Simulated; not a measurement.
Single-point calculation, with input and output: Cu

- system: Cu (slab, 12 atoms in the cell)
- method: DFT PBEsol, scalar-relativistic, plane waves, PAW, no spin polarisation

The structure derives from a Materials Project entry. It belongs to a series of runs on one base structure; here: mixing beta: 0.9. Figures and captions count atoms from 1; the log counts them from 0 in places.

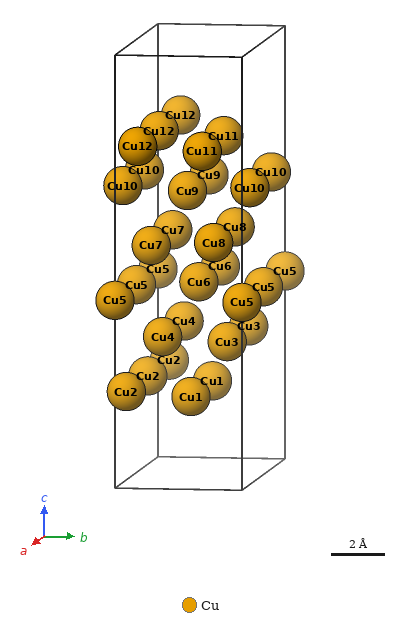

The input geometry (spheres-only view of the 2 × 1 repeat of the cell, with the vacuum cut short, seen slightly off an axis; atoms are numbered from 1 in the order of the input). An atom can appear more than once, as a periodic image.

Input
```yaml
crystal:
  lattice:
    - [2.5205910259, 0.0, 0.0]
    - [-1.260295513, 4.6594847538, 0.0]
    - [0.0, 0.0, 24.9640555608]
  atoms:
    - { symbol: Cu, position: [0.7804633151, 0.5609266302, 0.3004319543] }
    - { symbol: Cu, position: [0.0487531169, 0.0975062338, 0.3133073121] }
    - { symbol: Cu, position: [0.3902021258, 0.7804042516, 0.377684101] }
    - { symbol: Cu, position: [0.6584919276, 0.3169838551, 0.3905594588] }
    - { symbol: Cu, position: [0.9999409365, 0.9998818729, 0.4549362478] }
    - { symbol: Cu, position: [0.2682307382, 0.5364614765, 0.4678116055] }
    - { symbol: Cu, position: [0.6096797471, 0.2193594943, 0.5321883945] }
    - { symbol: Cu, position: [0.8779695489, 0.7559390978, 0.5450637522] }
    - { symbol: Cu, position: [0.2194185578, 0.4388371156, 0.6094405412] }
    - { symbol: Cu, position: [0.4877083596, 0.9754167192, 0.622315899] }
    - { symbol: Cu, position: [0.8291573685, 0.658314737, 0.6866926879] }
    - { symbol: Cu, position: [0.0974471703, 0.1948943405, 0.6995680457] }
basis:
  ecutwfc: 420
kpoints:
  mp_grid: { grid: [14, 8, 1] }
hamiltonian:
  xc: pbesol
scf:
  occupations: { method: gaussian, width: 0.1 }
  mixing: { beta: 0.9 }
  max_iter: 59
output:
  forces: true
  stress: true
  eigenvalues: true
efield:
  axis: 3
  dipole_correction: true
  ramp_width: 0.04
```

Machine: 2 threads of Intel Xeon (Granite Rapids), 32 GiB of memory available, shared host.

Command:
```bash
dft run input.yaml --threads 2 --pin off --max-ram 5120MiB --backend cpu --events-out ev --progress --plain --runs-dir out
```

Output
```
Warning: crystal.symmetry: narrowed to the stabiliser of the k-point mesh — unitary ops 2 → 1; excluded 1 operation that carries a point of the 14×8×1 mesh (shift [0, 0, 0]) off the mesh (the run samples exactly the mesh kpoints.mp_grid names, as under crystal.symmetry.detect: false, and its converged state has the mesh's symmetry, not the crystal's; ε∞, the Born charges and the force constants of a linear response (`dielectric:` by the response, `phonons.method: dfpt`) are averaged over those of the crystal's operations that the state keeps within a tolerance, where `mesh_tensors`, `unaveraged_element` or `gamma_mean_max_change_ev_ang2` stands beside them; a row that `dielectric.field_direction` solves alone is averaged likewise, with nothing beside; a Γ-centred mesh of equal divisions is mapped onto itself by every operation and keeps the whole group, as does a half-shifted one under kpoints.further_shifts: images)
Engine: dft, x86_64-unknown-linux-gnu
Pseudopotentials: kind: paw
Pseudopotential: Cu, paw, valence charge 19, recommended cutoff 420 eV (normal), Cu.paw
Functional definition: PBEsol
  exchange = pbesol_x
  correlation = pbesol_c
Crystal: 12 atoms, lattice volume = 293.194 Å³
Basis set: ecut = 420 eV, 5697 PW (Γ), exchange–correlation on 36×72×360 points (8 copies of the dense FFT grid, shifted against one another)
Bands: 137, of which v1, the nominal top of the filled ones, is band 114 counted from 1 (113 counted from 0)
Symmetry: 1 space group operations
k-points: 58 of 112 (time reversal used)
Non-local potential: Cu, projectors of the file, l = 0: 3, l = 1: 2, l = 2: 3, l = 3: 1
PAW form: soft (Blöchl's): semilocal exchange-correlation on the pseudo side does not see the compensation charge
PAW frozen core: Cu, regenerated for the run's functional, and the local potential with it (the file was generated under x = pbe(κ = 0.804, μ = 0.2195149727645171), c = pbe(β = 0.06672455060314922))
PAW one-centre angular grid: Cu, 590 points (default); XC on 64 Gauss nodes
Initial density: superposition of atomic densities (neutral atoms: chi_scale 0, normalization atom), corrected by the library's trained network
Initial wavefunctions: pseudopotential atomic-orbital guess
Functional: x = pbesol(κ = 0.804, μ = 0.12345679012345678), c = pbesol(β = 0.046)
SCF iter   1: F=—  HF=-79062.618244 eV  |F-HF|=—  |Δ(HF+E_count)|=         —  Δρ=1.42e-2  dr2=3.54e-1  ethr=1.77e-3  p=0.000 e·Å  D=3.07e-12 V/Å  ΔV_dip=-0.00 eV  dr2_dipole=3.31e-8  V_vac-E_F(+/−)=4.60/4.61 eV  ⟨swp⟩=6.3  Hψ=31250  notcnv=0  defer=441
efield: sawtooth ramp at fractional position 0.9800 (placed from the atoms, in the widest stretch of the axis that holds none; the zero of the levels goes with the place), width 0.0400; the density the first Hamiltonian is built on has a dipole p = 0.000 e·Å; the dipole correction subtracts the counter field D = 3.07e-12 V/Å, which shifts the + side's vacuum level by -0.00 eV against the − side's; the planar-averaged density in the ramp window peaks in size at 3.6e-5 e/Å³
preconditioner: auto → LDOS  [metal: Δε(μ)=0.021 eV  Ē_g=8.748 eV  σ=0.100 eV  W_gap=0.12  n_scr=66 (ndim 8)  ℏωp=24.9 eV  f_vac=0.501  D(μ)=5.17/eV (n_scr^D=32)  β=0.9 kept]
SCF iter   2: F=—  HF=-79063.091870 eV  |F-HF|=—  |Δ(HF+E_count)|=   4.74e-1  Δρ=3.57e-2  dr2=2.00e0  ethr=1.55e-4  p=0.000 e·Å  D=2.89e-5 V/Å  ΔV_dip=-0.00 eV  dr2_dipole=3.43e-7  V_vac-E_F(+/−)=4.82/4.82 eV  ⟨swp⟩=3.0  Hψ=17853  notcnv=0  defer=913
SCF iter   3: F=—  HF=-79062.558405 eV  |F-HF|=—  |Δ(HF+E_count)|=   5.33e-1  Δρ=2.54e-3  dr2=1.12e-2  ethr=1.55e-4  p=0.000 e·Å  D=3.19e-7 V/Å  ΔV_dip=-0.00 eV  dr2_dipole=1.61e-7  V_vac-E_F(+/−)=4.71/4.71 eV  ⟨swp⟩=2.9  Hψ=14662  notcnv=0  defer=913
SCF iter   4: F=—  HF=-79062.555239 eV  |F-HF|=—  |Δ(HF+E_count)|=   3.17e-3  Δρ=9.66e-4  dr2=1.96e-3  ethr=4.91e-6  p=0.000 e·Å  D=3.88e-5 V/Å  ΔV_dip=-0.00 eV  dr2_dipole=6.15e-7  V_vac-E_F(+/−)=4.70/4.71 eV  ⟨swp⟩=3.2  Hψ=15830  notcnv=0  defer=911
SCF iter   5: F=—  HF=-79062.554940 eV  |F-HF|=—  |Δ(HF+E_count)|=   2.99e-4  Δρ=3.65e-4  dr2=3.13e-4  ethr=8.61e-7  p=-0.000 e·Å  D=-1.59e-5 V/Å  ΔV_dip=0.00 eV  dr2_dipole=1.13e-7  V_vac-E_F(+/−)=4.71/4.71 eV  ⟨swp⟩=2.0  Hψ=10858  notcnv=0  defer=911
SCF iter   6: F=—  HF=-79062.554919 eV  |F-HF|=—  |Δ(HF+E_count)|=   2.05e-5  Δρ=8.67e-5  dr2=2.08e-5  ethr=1.37e-7  p=0.000 e·Å  D=1.20e-6 V/Å  ΔV_dip=-0.00 eV  dr2_dipole=8.21e-10  V_vac-E_F(+/−)=4.72/4.72 eV  ⟨swp⟩=2.0  Hψ=10669  notcnv=0  defer=911
SCF iter   7: F=—  HF=-79062.555025 eV  |F-HF|=—  |Δ(HF+E_count)|=   1.06e-4  Δρ=6.34e-5  dr2=1.02e-5  ethr=9.14e-9  p=-0.000 e·Å  D=-4.52e-9 V/Å  ΔV_dip=0.00 eV  dr2_dipole=1.52e-8  V_vac-E_F(+/−)=4.72/4.72 eV  ⟨swp⟩=2.8  Hψ=14779  notcnv=0  defer=911
SCF iter   8: F=—  HF=-79062.555026 eV  |F-HF|=—  |Δ(HF+E_count)|=   8.53e-7  Δρ=1.83e-5  dr2=1.05e-6  ethr=4.46e-9  p=-0.000 e·Å  D=-4.04e-8 V/Å  ΔV_dip=0.00 eV  dr2_dipole=1.58e-9  V_vac-E_F(+/−)=4.72/4.72 eV  ⟨swp⟩=2.0  Hψ=10311  notcnv=0  defer=911
SCF iter   9: F=-79062.555027 eV  HF=-79062.555026 eV  |F-HF|=2.74e-7  |Δ(HF+E_count)|=   3.60e-7  Δρ=5.76e-6  dr2=6.85e-8  ethr=4.39e-11  p=0.000 e·Å  D=3.52e-7 V/Å  ΔV_dip=-0.00 eV  dr2_dipole=4.61e-11  V_vac-E_F(+/−)=4.72/4.72 eV  ⟨swp⟩=13.8  Hψ=48437  notcnv=0
SCF 1 converged in 9 iterations: F = -79062.555027 eV  dr2 = 6.85e-8
  greatest PAW one-centre occupation: 1.000 electrons in one spin orbital (limit 2), on the Cu atom at site 11 (counted from 0), in its partial waves of l = 0
```

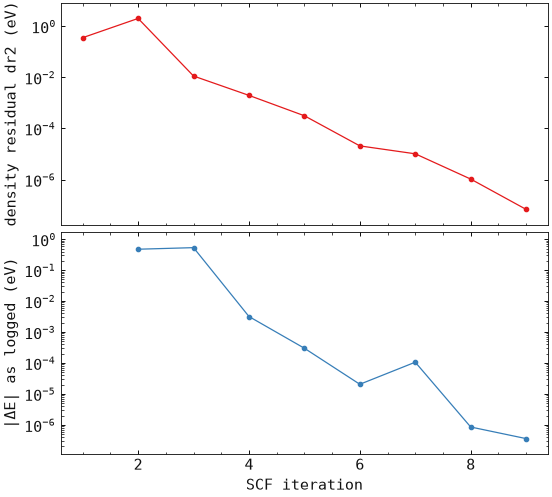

Convergence of the self-consistent field: density residual dr2 and size of the energy change against the SCF iteration. The residual comes down, with one marked jump up, by a factor of about 6, at step 2.

```
SCF converged after 9 iterations
Free energy (F): -79062.555027 eV
Harris-Foulkes:  -79062.555026 eV  (|F-HF|=2.74e-7)
Internal energy: -79062.530523 eV  (E = F + TS)
E sigma→0 (E₀):  -79062.542775 eV
Entropy (-TS):   -0.024504 eV (-2.042 meV/atom)
Fermi energy:    5.631719 eV
Dipole field:    D = -0.000007 V/Å  (p = -0.000012 e·Å, saw-weighted, corrected)
Work function:   Φ+ = 4.7184 eV   Φ− = 4.7183 eV
Levels:          The Fermi level and band energies are counted from a zero that moves with the ramp; work functions are not
--- Per-component energies (eV) ---
  E_band       = -6827.854310
  E_kinetic    = 3603.939957
  E_local      = -535417.413661  (includes V_loc(G=0)·N_el)
  E_nonlocal   = 4707.456783
  E_hartree    = 263533.176810
  E_xc         = -1065.761307
  E_vxc        = -1381.216215  (∫ρ·V_xc dr)
  E_paw        = -19523.507670  (= ΣΔE_a)
  E_vpaw       = -5406.950860  (= ΣTr[D̂ρ^β])
  E_aug_tail   = 0.003139  (compensation charges beyond the density's cutoff)
  E_efield     = 0.000000  (sawtooth field / dipole correction)
  E_vefield    = 0.000000  (∫n·V_field dr)
  E_ewald      = 205097.101000
  E_core_change = 2.474426  (= ΣΔE_core)
  E_smearing   = -0.024504  (= −TS)
  E_closure    = -0.000000  (closes the sum)
  Σ components = -79062.555027   (vs F -79062.555027, Δ=0.00e0)
--- Forces (eV/Å), atoms counted from 1 ---
  atom   1  Cu     0.00371349    -0.00453995     0.29870670
  atom   2  Cu    -0.00136221     0.03746151     0.01615583
  atom   3  Cu     0.00725812     0.05853721    -0.18993591
  atom   4  Cu    -0.00236483    -0.03460895    -0.06201474
  atom   5  Cu     0.00134486    -0.00060389     0.01279837
  atom   6  Cu    -0.00757281    -0.00060568    -0.04999318
  atom   7  Cu     0.00757250     0.00060331     0.04999159
  atom   8  Cu    -0.00134489     0.00060312    -0.01280010
  atom   9  Cu     0.00236514     0.03460918     0.06201631
  atom  10  Cu    -0.00725777    -0.05853452     0.18993743
  atom  11  Cu     0.00136243    -0.03746473    -0.01615713
  atom  12  Cu    -0.00371326     0.00454443    -0.29872405
  max |Σ_I F_I| component: 1.89e-5 eV/Å
--- Stress (GPa, compression-positive) ---
       -1.688291      -0.042448      -0.025425
       -0.042448      -1.627138      -0.256912
       -0.025425      -0.256912      -0.861105
  P = ⅓ Tr σ = -1.3922 GPa (-13.922 kbar)
--- Band table (eV; the first three rows and the last of 58) ---
  k-point 0: bands = ["-106.7512", "-106.7511", "-106.7251", "-106.7163", "-106.7081", "-106.7075", "-106.6809", "-106.6808", "-106.4014", "-106.4013", "-106.2991", "-106.2991", "-64.3112", "-64.3048", "-64.3008", "-64.2982", "-64.2870", "-64.2799", "-64.2607", "-64.2375", "-64.2373", "-64.2324", "-64.2232", "-64.2202", "-64.2110", "-64.2073", "-64.2050", "-64.1979", "-64.1976", "-64.1938", "-64.1900", "-64.1884", "-64.1813", "-64.1755", "-64.1697", "-64.1676", "-63.9698", "-63.9698", "-63.9107", "-63.9106", "-63.8850", "-63.8850", "-63.8345", "-63.8345", "-63.8264", "-63.8264", "-63.7860", "-63.7860", "-3.8902", "-3.1326", "-1.9648", "-0.6359", "0.3006", "0.3770", "0.5284", "0.6003", "0.6620", "0.7802", "1.1966", "1.2374", "1.5734", "1.6082", "1.7441", "1.7925", "1.9845", "2.1471", "2.2613", "2.3081", "2.3340", "2.4898", "2.5573", "2.5793", "2.6267", "2.6718", "2.6808", "2.7131", "2.7881", "2.8211", "2.8433", "2.8771", "2.8964", "2.9437", "2.9575", "3.0188", "3.0226", "3.0517", "3.1031", "3.1199", "3.1517", "3.1760", "3.2679", "3.3144", "3.3234", "3.3435", "3.4219", "3.5004", "3.5601", "3.5679", "3.6692", "3.7032", "3.7676", "3.8005", "3.8723", "3.9173", "3.9191", "3.9231", "3.9543", "3.9779", "4.0021", "4.0347", "4.0623", "4.1020", "4.1223", "4.9774", "5.0495", "5.6044", "5.7936", "5.9534", "5.9846", "6.2597", "6.3290", "9.7295", "9.9183", "10.0749", "10.0955", "10.6907", "11.3030", "11.5238", "11.7748", "12.4017", "13.2940", "13.5097", "13.8087", "14.3290", "14.9110", "16.1732", "16.2572"]
  k-point 1: bands = ["-106.7512", "-106.7511", "-106.7247", "-106.7164", "-106.7085", "-106.7074", "-106.6810", "-106.6808", "-106.4013", "-106.4013", "-106.2991", "-106.2991", "-64.3100", "-64.3037", "-64.2981", "-64.2967", "-64.2847", "-64.2782", "-64.2615", "-64.2377", "-64.2374", "-64.2347", "-64.2259", "-64.2180", "-64.2121", "-64.2101", "-64.2021", "-64.2012", "-64.1968", "-64.1941", "-64.1904", "-64.1880", "-64.1827", "-64.1766", "-64.1698", "-64.1678", "-63.9683", "-63.9683", "-63.9107", "-63.9107", "-63.8850", "-63.8850", "-63.8360", "-63.8360", "-63.8264", "-63.8263", "-63.7861", "-63.7860", "-3.7765", "-3.0225", "-1.8620", "-0.5477", "0.2167", "0.3489", "0.3993", "0.4920", "0.6137", "0.8333", "1.1661", "1.2508", "1.5186", "1.6907", "1.7161", "1.8342", "1.9523", "2.1448", "2.2111", "2.3188", "2.3627", "2.4485", "2.5299", "2.5999", "2.6026", "2.6164", "2.6463", "2.7325", "2.7602", "2.7835", "2.8101", "2.8147", "2.8590", "2.9077", "2.9221", "2.9911", "2.9984", "3.0481", "3.0726", "3.1068", "3.1514", "3.2069", "3.2789", "3.2809", "3.3312", "3.3907", "3.4392", "3.4529", "3.5159", "3.5987", "3.6275", "3.7017", "3.7331", "3.8233", "3.8525", "3.9031", "3.9363", "3.9704", "3.9825", "4.0100", "4.0177", "4.0620", "4.1075", "4.1304", "4.1306", "4.4219", "4.7844", "4.9980", "5.3488", "5.7858", "6.2583", "7.0675", "7.3522", "9.8665", "10.0298", "10.1680", "10.2732", "10.8376", "11.4377", "11.6613", "11.8175", "12.5030", "13.2428", "13.5510", "13.8600", "14.6657", "14.9596", "15.3905", "16.2123"]
  k-point 2: bands = ["-106.7511", "-106.7510", "-106.7238", "-106.7168", "-106.7091", "-106.7075", "-106.6810", "-106.6809", "-106.4013", "-106.4013", "-106.2992", "-106.2992", "-64.3074", "-64.2994", "-64.2935", "-64.2915", "-64.2786", "-64.2727", "-64.2637", "-64.2383", "-64.2381", "-64.2377", "-64.2327", "-64.2176", "-64.2146", "-64.2130", "-64.2064", "-64.1985", "-64.1979", "-64.1943", "-64.1933", "-64.1871", "-64.1851", "-64.1787", "-64.1700", "-64.1684", "-63.9644", "-63.9644", "-63.9108", "-63.9108", "-63.8850", "-63.8850", "-63.8399", "-63.8399", "-63.8263", "-63.8262", "-63.7862", "-63.7861", "-3.4395", "-2.6976", "-1.5620", "-0.4342", "-0.2986", "-0.0701", "0.3337", "0.4893", "0.6835", "0.8935", "1.1402", "1.2267", "1.4837", "1.6265", "1.7631", "1.8839", "1.9470", "2.1302", "2.1495", "2.2877", "2.3891", "2.4245", "2.4613", "2.5403", "2.5631", "2.5632", "2.6318", "2.6429", "2.6439", "2.6881", "2.7305", "2.7325", "2.7729", "2.8159", "2.8466", "2.8908", "2.9259", "3.0405", "3.0431", "3.0953", "3.1277", "3.1858", "3.2016", "3.2971", "3.3270", "3.3715", "3.4201", "3.5057", "3.5228", "3.6110", "3.7151", "3.7489", "3.7572", "3.7857", "3.7873", "3.8729", "3.8819", "3.9653", "3.9861", "3.9927", "4.0090", "4.0540", "4.0594", "4.1368", "4.1568", "4.1575", "4.2032", "4.5568", "5.2133", "5.7853", "6.5863", "7.3237", "8.6554", "10.2723", "10.4008", "10.5088", "10.6354", "11.2432", "11.7260", "11.8834", "12.1087", "12.9648", "13.5776", "13.8734", "14.0098", "14.1802", "14.6753", "15.1913", "15.2662"]
  k-point 57: bands = ["-106.7450", "-106.7450", "-106.7132", "-106.7132", "-106.7052", "-106.7025", "-106.6759", "-106.6758", "-106.3956", "-106.3956", "-106.2936", "-106.2936", "-64.3120", "-64.3104", "-64.2981", "-64.2945", "-64.2902", "-64.2853", "-64.2840", "-64.2770", "-64.2627", "-64.2598", "-64.2510", "-64.2473", "-64.2376", "-64.2309", "-64.2278", "-64.2227", "-64.2192", "-64.2127", "-64.2124", "-64.2024", "-64.2003", "-64.1993", "-64.1895", "-64.1894", "-63.9776", "-63.9776", "-63.9581", "-63.9581", "-63.8895", "-63.8894", "-63.8805", "-63.8804", "-63.8371", "-63.8370", "-63.7811", "-63.7810", "0.5685", "0.5701", "0.6126", "0.6721", "0.7577", "0.9329", "0.9725", "1.0970", "1.0970", "1.2328", "1.3323", "1.3336", "1.4772", "1.5803", "1.6662", "1.6825", "1.7007", "1.7442", "1.8219", "1.9522", "2.0428", "2.2549", "2.2713", "2.4342", "2.4471", "2.4659", "2.5635", "2.5764", "2.6454", "2.7284", "2.8292", "2.8712", "2.8867", "2.9763", "3.0363", "3.1706", "3.2353", "3.2417", "3.3935", "3.4198", "3.4626", "3.5009", "3.5415", "3.6385", "3.6421", "3.7587", "3.7825", "3.8261", "3.8899", "3.9001", "3.9748", "4.0185", "4.0190", "4.0433", "4.0449", "4.0698", "4.0887", "4.1092", "4.2198", "4.2214", "5.4802", "5.5158", "5.6847", "5.7718", "6.0707", "6.1443", "6.4918", "7.4366", "7.7602", "8.4873", "8.5935", "9.1609", "10.2146", "10.4343", "10.8731", "11.3192", "11.7082", "12.1121", "12.1371", "12.6639", "13.0782", "13.5569", "13.8735", "14.0253", "14.4684", "14.8584", "15.0418", "15.6303", "15.7884"]
```

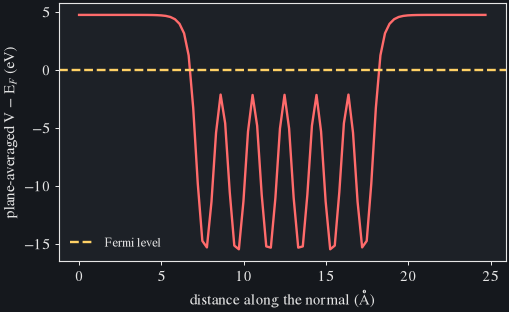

Plane average of the electrostatic potential energy of an electron across the cell, from the Fermi level. The vacuum level lies 4.72 eV above the Fermi level.

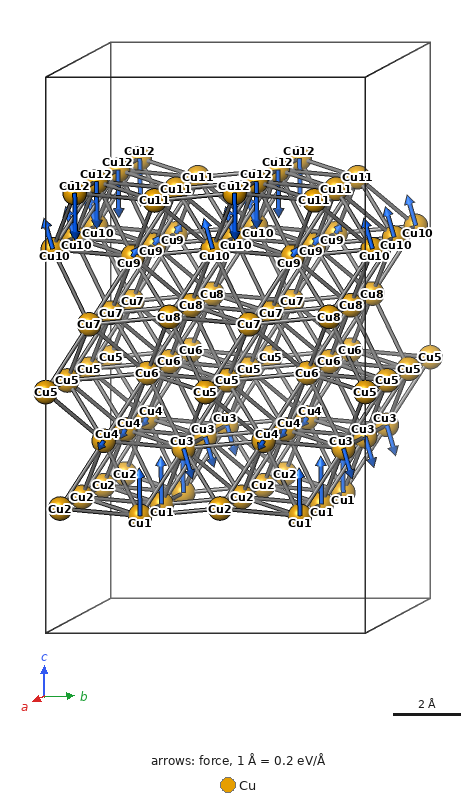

Forces on the atoms as blue arrows (ball-and-stick view of the 3 × 2 repeat of the cell, with the vacuum cut short, seen slightly off an axis; atoms are numbered from 1 in the order of the input); the smallest are left out. The largest act on Cu1, Cu12 (0.30 eV/Å); Cu3, Cu10 (0.20 eV/Å). The geometry is not a stationary point of this energy.

Results in brief

- outcome: converged
- electrons treated: 228
- free energy: −79062.5550 eV
- work function, top face: 4.72 eV
- work function, bottom face: 4.72 eV
- Fermi energy: 5.632 eV
- gap on the k-point mesh: none (metallic)
- work function (upper face): 4.72 eV
- largest force (length of the vector): 0.299 eV/Å
- wall time: 63 s (CPU time 2.1 min)
- peak memory: 1.8 GiB

Warnings of the run: the k-point mesh lowers the symmetry that the run can use.
